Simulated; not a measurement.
System: AlN (Fm-3m), space group Fm-3m.

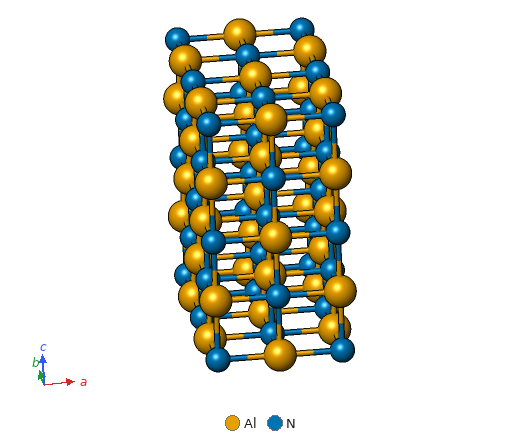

The structure (aluminium orange, nitrogen blue). 1×2×2 conventional cells are drawn. Some periodic images of atoms are drawn too.

It takes space group Fm-3m (No. 225, cubic). The conventional cell has a = 4.010 Å, b = 4.010 Å, c = 4.010 Å, α = 90.00°, β = 90.00°, γ = 90.00°. Al has 6 N at 2.01 Å nearest. Nearest to N lie 6 Al at 2.01 Å. Farther neighbours and most contacts between anions are not listed.

```xyz
2
Lattice="0.0000 2.0051 2.0051 2.0051 0.0000 2.0051 2.0051 2.0051 0.0000" Properties=species:S:1:pos:R:3 pbc="T T T"
Al    2.0051    2.0051    2.0051
N     0.0000    0.0000    0.0000
```

Method: DFT LDA, scalar-relativistic, plane waves, PAW; PAW set soft_1. Settings: cutoff 420 eV, 18×18×18 k-mesh, 2×2×2 q-mesh, fixed occupations, PAW set soft 1. The PAW files were made for PBE and serve the other functionals too.

What does the calculation give for the Born charge (rows field, columns displacement)?

Neutrality makes the Born charges add up to zero. The most electronegative element, N, alone carries negative charge. Mean Born charge (rows field, columns displacement): Al1 2.95, N2 -2.95 e.

Born charge (rows field, columns displacement) (e), principal values of the symmetric part by kind of site:

```
atom  atoms with these values    low  middle   high   mean
 Al1                        1   2.95    2.95   2.95   2.95
  N2                        1  -2.95   -2.95  -2.95  -2.95
```

In full for Al1:

```
2.95 0.00 0.00
0.00 2.95 0.00
0.00 0.00 2.95
```

Measured cost: 20 s on 4 threads of Arm Neoverse V1, shared host (DFPT phonons, LDA, AlN, 2 atoms, k-mesh 18×18×18, cutoff 420 eV, q-mesh 2×2×2).

[Logs are printed without paths, hosts, clocks, repeated set-up lines and the standing remarks that a program may print on its own settings, such as how far it seeks lower states.]

[Hosts, paths, dates, database ids (printed as entryN), source tags and the programs' standing remarks are cut or masked in the printed files.]
